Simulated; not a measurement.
**Single-point calculation of CdH2O2**

The run: single-point calculation of CdH2O2 (P1, 5 atoms in the cell). Method and program: DFT PBE, scalar-relativistic, plane waves, PAW, no spin polarisation.

The structure derives from a Materials Project entry. Figures and captions count atoms from 1; the log counts them from 0 in places.

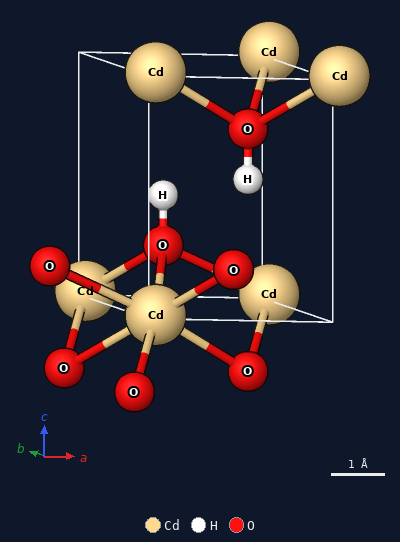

*The structure (ball-and-stick view of the cell of the calculation, seen slightly off an axis; bonded neighbours outside the cell are drawn too).*

**Results in brief**

```json
{"quantity": "outcome", "value": "converged"}
{"quantity": "space group (tolerance 0.01 Å)", "value": "P1 (1)"}
{"quantity": "electrons treated", "value": "34"}
{"quantity": "free energy", "value": "−9421.1849 eV"}
{"quantity": "Fermi energy", "value": "7.000 eV"}
{"quantity": "gap on the k-point mesh", "value": "1.74 eV"}
{"quantity": "pressure", "value": "4.34 GPa"}
{"quantity": "largest force (length of the vector)", "value": "0.944 eV/Å"}
{"quantity": "hardware", "value": "2 threads of AMD EPYC (Zen 3), 189 GiB of memory available, shared host"}
{"quantity": "wall time", "value": "93 s (CPU time 2.7 min)"}
{"quantity": "peak memory", "value": "0.53 GiB"}
```

**The input**
```yaml
crystal:
  lattice:
    - [3.5155259648, 0.0, 0.0]
    - [-1.7577629824, 3.0445347931, 0.0]
    - [0.0, 0.0, 4.64297929]
  atoms:
    - { symbol: Cd, position: [0.0439295068, 0.0181534753, 0.0143397337] }
    - { symbol: H, position: [0.66666667, 0.33333333, 0.55096072] }
    - { symbol: H, position: [0.33333333, 0.66666667, 0.44903928] }
    - { symbol: O, position: [0.66666667, 0.33333333, 0.759372] }
    - { symbol: O, position: [0.33333333, 0.66666667, 0.240628] }
basis:
  ecutwfc: 420
  fft_grid_basis: typed
kpoints:
  mp_grid: { grid: [9, 9, 6] }
hamiltonian:
  xc: pbe
  pseudopotentials: { kind: paw }
scf:
  occupations: { method: gaussian, width: 0.05 }
output:
  forces: true
  stress: true
  eigenvalues: true
  bader: true
  write_density: true
  volumetric_format: npy
```

Launched with:
```bash
dft run input.yaml --threads 2 --pin off --max-ram 4096MiB --backend cpu --events-out ev --progress --plain --runs-dir out
```

**What the program printed**
```
Engine: dft, x86_64-unknown-linux-gnu
Pseudopotentials: kind: paw
Pseudopotential: Cd, paw, valence charge 20, recommended cutoff 420 eV (normal), Cd.paw
Pseudopotential: H, paw, valence charge 1, recommended cutoff 420 eV (normal), H.paw
Pseudopotential: O, paw, valence charge 6, recommended cutoff 420 eV (normal), O.paw
Functional definition: PBE
  parameter kappa = 0.804
  parameter beta = 0.06672455060314922
  exchange = pbe_x(kappa = kappa, mu = beta*pi^2/3)
  correlation = pbe_c(beta = beta)
Crystal: 5 atoms, lattice volume = 49.694 Å³
Basis set: ecut = 420 eV, 981 PW (Γ), exchange–correlation on 48×48×64 points (8 copies of the dense FFT grid, shifted against one another)
Bands: 22, of which v1, the nominal top of the filled ones, is band 17 counted from 1 (16 counted from 0)
Symmetry: 1 space group operations
Space group: P1 (ITA 1), of the structure as read, at distance tolerance 3.7e-5 Å
k-points: 244 of 486 (time reversal used)
Non-local potential: Cd, projectors of the file, l = 0: 3, l = 1: 2, l = 2: 2, l = 3: 1
Non-local potential: H, projectors of the file, l = 0: 2, l = 1: 1
Non-local potential: O, projectors of the file, l = 0: 2, l = 1: 2, l = 2: 1
PAW form: soft (Blöchl's): semilocal exchange-correlation on the pseudo side does not see the compensation charge
PAW one-centre angular grid: Cd, 590 points (default); XC on 64 Gauss nodes
PAW one-centre angular grid: H, 110 points (default); XC on 64 Gauss nodes
PAW one-centre angular grid: O, 110 points (default); XC on 64 Gauss nodes
Initial density: superposition of atomic densities (neutral atoms: chi_scale 0, normalization atom), corrected by the library's trained network
Initial wavefunctions: pseudopotential atomic-orbital guess
Functional: x = pbe(κ = 0.804, μ = 0.2195149727645171), c = pbe(β = 0.06672455060314922)
SCF iter   1: F=—  HF=-9421.184415 eV  |F-HF|=—  |Δ(HF+E_count)|=         —  Δρ=1.60e-3  dr2=1.06e-3  ethr=1.77e-3  ⟨swp⟩=5.9  Hψ=22691  notcnv=0
preconditioner: auto → Resta (q_TF=auto, 2.561 Å⁻¹)  ε∞=4.2  [insulator: Δε(μ)=1.752 eV  Ē_g=15.067 eV  σ=0.050 eV  W_gap=1.00  n_scr=20 (ndim 8)  ℏωp=26.9 eV  f_vac=0.075  D(μ)=0.00/eV (n_scr^D=0)  ε∞_Penn≈4.2]
SCF iter   2: F=—  HF=-9421.185213 eV  |F-HF|=—  |Δ(HF+E_count)|=   7.98e-4  Δρ=8.20e-4  dr2=2.19e-4  ethr=3.10e-6  ⟨swp⟩=2.2  Hψ=10547  notcnv=0
SCF iter   3: F=—  HF=-9421.184883 eV  |F-HF|=—  |Δ(HF+E_count)|=   3.30e-4  Δρ=3.27e-4  dr2=6.56e-5  ethr=6.43e-7  ⟨swp⟩=2.0  Hψ=8051  notcnv=0
automatic band count: iteration 3 solves 21 bands in place of 22: the levels show a gap, and the empty bands left out lie too high to hold charge; the band table lists the bands solved (type scf.n_extra_bands for more)
SCF iter   4: F=—  HF=-9421.184879 eV  |F-HF|=—  |Δ(HF+E_count)|=   4.35e-6  Δρ=8.71e-5  dr2=5.70e-6  ethr=1.93e-7  ⟨swp⟩=2.1  Hψ=7829  notcnv=0
SCF iter   5: F=—  HF=-9421.184881 eV  |F-HF|=—  |Δ(HF+E_count)|=   2.69e-6  Δρ=3.90e-5  dr2=7.59e-7  ethr=1.68e-8  ⟨swp⟩=2.5  Hψ=8037  notcnv=0
SCF iter   6: F=—  HF=-9421.184882 eV  |F-HF|=—  |Δ(HF+E_count)|=   6.36e-7  Δρ=2.82e-5  dr2=3.34e-7  ethr=2.23e-9  ⟨swp⟩=2.0  Hψ=8296  notcnv=0
SCF iter   7: F=-9421.184882 eV  HF=-9421.184882 eV  |F-HF|=1.96e-8  |Δ(HF+E_count)|=   4.69e-8  Δρ=8.19e-6  dr2=2.71e-8  ethr=2.94e-10  ⟨swp⟩=3.1  Hψ=20715  notcnv=0
SCF 1 converged in 7 iterations: F = -9421.184882 eV  dr2 = 2.71e-8
  greatest PAW one-centre occupation: 1.000 electrons in one spin orbital (limit 2), on the Cd atom at site 0 (counted from 0), in its partial waves of l = 1
```

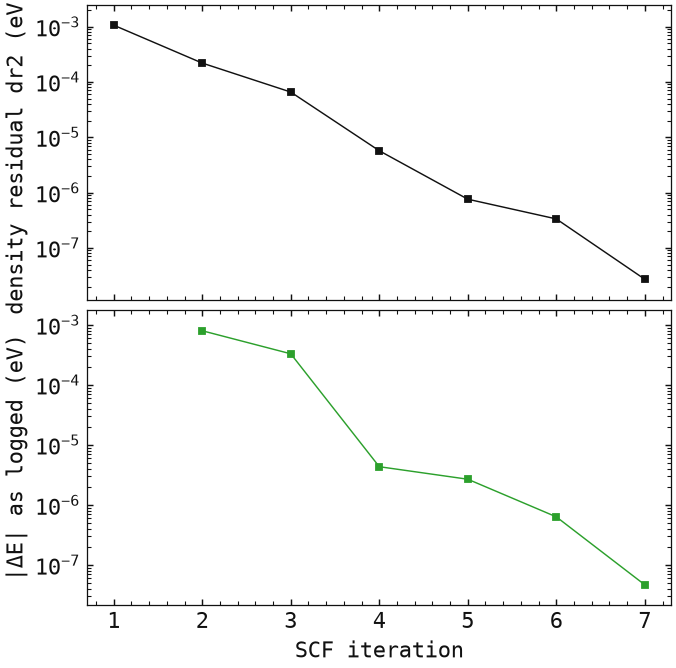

*Convergence of the self-consistent field: density residual dr2 and size of the energy change against the SCF iteration.*

The residual falls at every step.

```
SCF converged after 7 iterations
Free energy (F): -9421.184882 eV
Harris-Foulkes:  -9421.184882 eV  (|F-HF|=1.96e-8)
Internal energy: -9421.184882 eV  (E = F + TS)
E sigma→0 (E₀):  -9421.184882 eV
Fermi energy:    6.999728 eV
--- Per-component energies (eV) ---
  E_band       = -521.066982
  E_kinetic    = 884.069699
  E_local      = -4549.277648  (includes V_loc(G=0)·N_el)
  E_nonlocal   = 136.244514
  E_hartree    = 2028.562694
  E_xc         = -341.062424
  E_vxc        = -431.496744  (∫ρ·V_xc dr)
  E_paw        = -4403.756760  (= ΣΔE_a)
  E_vpaw       = -617.732393  (= ΣTr[D̂ρ^β])
  E_aug_tail   = 0.002393  (compensation charges beyond the density's cutoff)
  E_ewald      = -3175.967350
  E_smearing   = -0.000000  (= −TS)
  E_closure    = -0.000000  (closes the sum)
  Σ components = -9421.184882   (vs F -9421.184882, Δ=0.00e0)
--- Forces (eV/Å), atoms counted from 1 ---
  atom   1  Cd    -0.73408848    -0.31671586    -0.50195041
  atom   2  H      0.00644755     0.00347817    -0.16246810
  atom   3  H      0.01177586     0.00418389     0.32424745
  atom   4  O      0.35845352     0.18760910     0.30361431
  atom   5  O      0.35740908     0.12144312     0.03657798
  max |Σ_I F_I| component: 2.12e-5 eV/Å
--- Stress (GPa, compression-positive) ---
        4.185889      -0.463030      -0.082460
       -0.463030       4.430134      -0.272665
       -0.082460      -0.272665       4.411485
  P = ⅓ Tr σ = 4.3425 GPa (43.425 kbar)
--- Band table (eV; the first three rows and the last of 244) ---
  k-point 0: bands = ["-93.5685", "-54.7027", "-54.6570", "-54.6512", "-12.4712", "-11.4043", "-1.5098", "-0.3520", "-0.3354", "0.4042", "0.4081", "1.1369", "1.9511", "5.0994", "5.1071", "5.7618", "5.7883", "7.8705", "12.4481", "16.2071", "19.1230"]
  k-point 1: bands = ["-93.5685", "-54.7027", "-54.6570", "-54.6511", "-12.4204", "-11.4673", "-1.4047", "-0.3560", "-0.3334", "0.4013", "0.4058", "1.1230", "1.7417", "5.0295", "5.0352", "5.8435", "5.8669", "8.2655", "12.3521", "16.0493", "19.0920"]
  k-point 2: bands = ["-93.5685", "-54.7027", "-54.6570", "-54.6511", "-12.2920", "-11.6198", "-1.1486", "-0.3818", "-0.3284", "0.3956", "0.4013", "1.0690", "1.3477", "4.9182", "4.9224", "5.9753", "5.9949", "9.2647", "11.7405", "16.2671", "18.6879"]
  k-point 243: bands = ["-93.5683", "-54.7021", "-54.6620", "-54.6529", "-12.0787", "-11.5597", "-0.9439", "-0.2942", "-0.0549", "0.1927", "0.5197", "0.9117", "2.5772", "3.1159", "3.9374", "4.5008", "5.7517", "11.7276", "14.1188", "15.0609", "15.2095"]
--- Bader charges: 5 sites ---
  site symbol  charge [e]  shift [e]
     0     Cd      1.2934     0.0023
     1      H      0.5444     0.0019
     2      H      0.5580     0.0021
     3      O     -1.2021     0.0030
     4      O     -1.1937     0.0032
  estimated error of the sums over rays = 2.9e-4 e
```

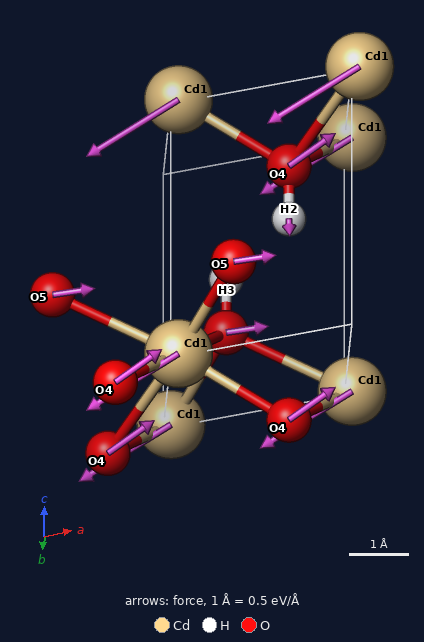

*Forces on the atoms as pink arrows (ball-and-stick view of the cell of the calculation, seen at an oblique angle; bonded neighbours outside the cell are drawn too; atoms are numbered from 1 in the order of the input).*

The largest act on Cd1 (0.94 eV/Å); O4 (0.51 eV/Å); O5 (0.38 eV/Å); H3 (0.32 eV/Å). The geometry is not a stationary point of this energy.

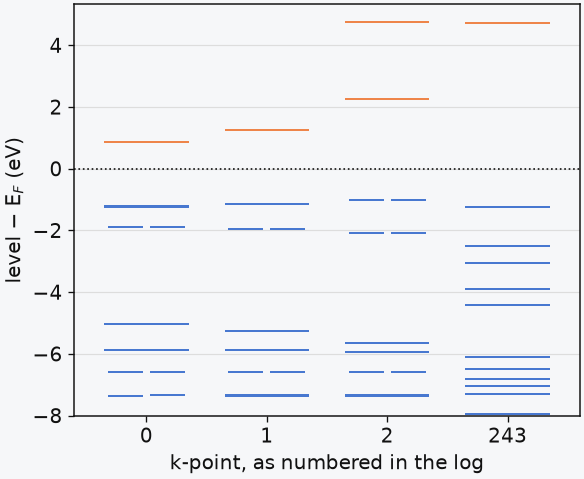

*Kohn–Sham levels near the Fermi level (dotted) at the few k-points that the log prints; levels within 0.02 eV of each other stand side by side.*

Among these points the highest filled and lowest empty levels are 1.88 eV apart; the gap on the full mesh, 1.74 eV, has an edge at a point that isn't printed.
